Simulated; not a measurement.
# BAs, AlAs and GaAs: how the bands change down the column

BAs, AlAs and GaAs in one structure type (F4̄3m), each computed with PBE. They differ in one element alone, B, Al and Ga, which stand in one column of the periodic table. Each panel has its zero at its own valence-band top.

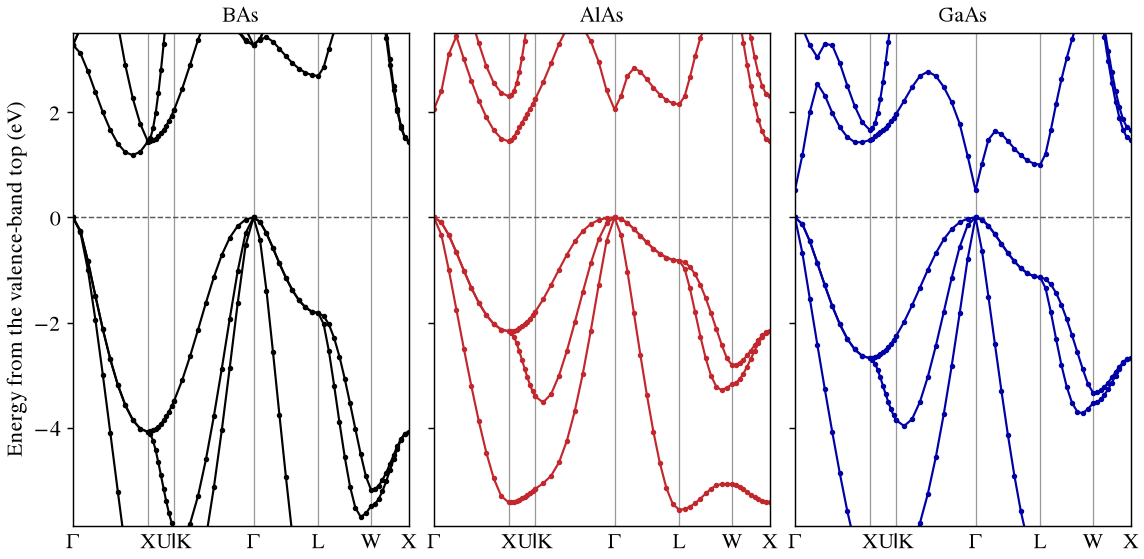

| compound | a (Å) | gap on the path (eV) | kind | valence top | conduction bottom |
| --- | --- | --- | --- | --- | --- |
| BAs | 4.78 | 1.18 | indirect | Γ | between X and Γ (about 20 % of the way from X) |
| AlAs | 5.66 | 1.44 | indirect | Γ | X |
| GaAs | 5.65 | 0.52 | direct | Γ | Γ |

The gap doesn't follow the column: BAs has 1.18 eV, AlAs has 1.44 eV and GaAs has 0.52 eV. BAs is indirect, AlAs is indirect and GaAs is direct. Spin–orbit coupling is left out, which matters most for the heaviest of them.

What the underlying runs cost (SCF and bands, PBE, 2 atoms, k-mesh 8×8×8, cutoff 420 eV), all on 1 × NVIDIA H100 80GB HBM3 (shared by up to 6 runs) with 3 threads of AMD EPYC 7R13 (Zen 3), shared host:

| formula | wall time |
| --- | --- |
| BAs | 6.1 s |
| AlAs | 6.1 s |
| GaAs | 5.4 s |
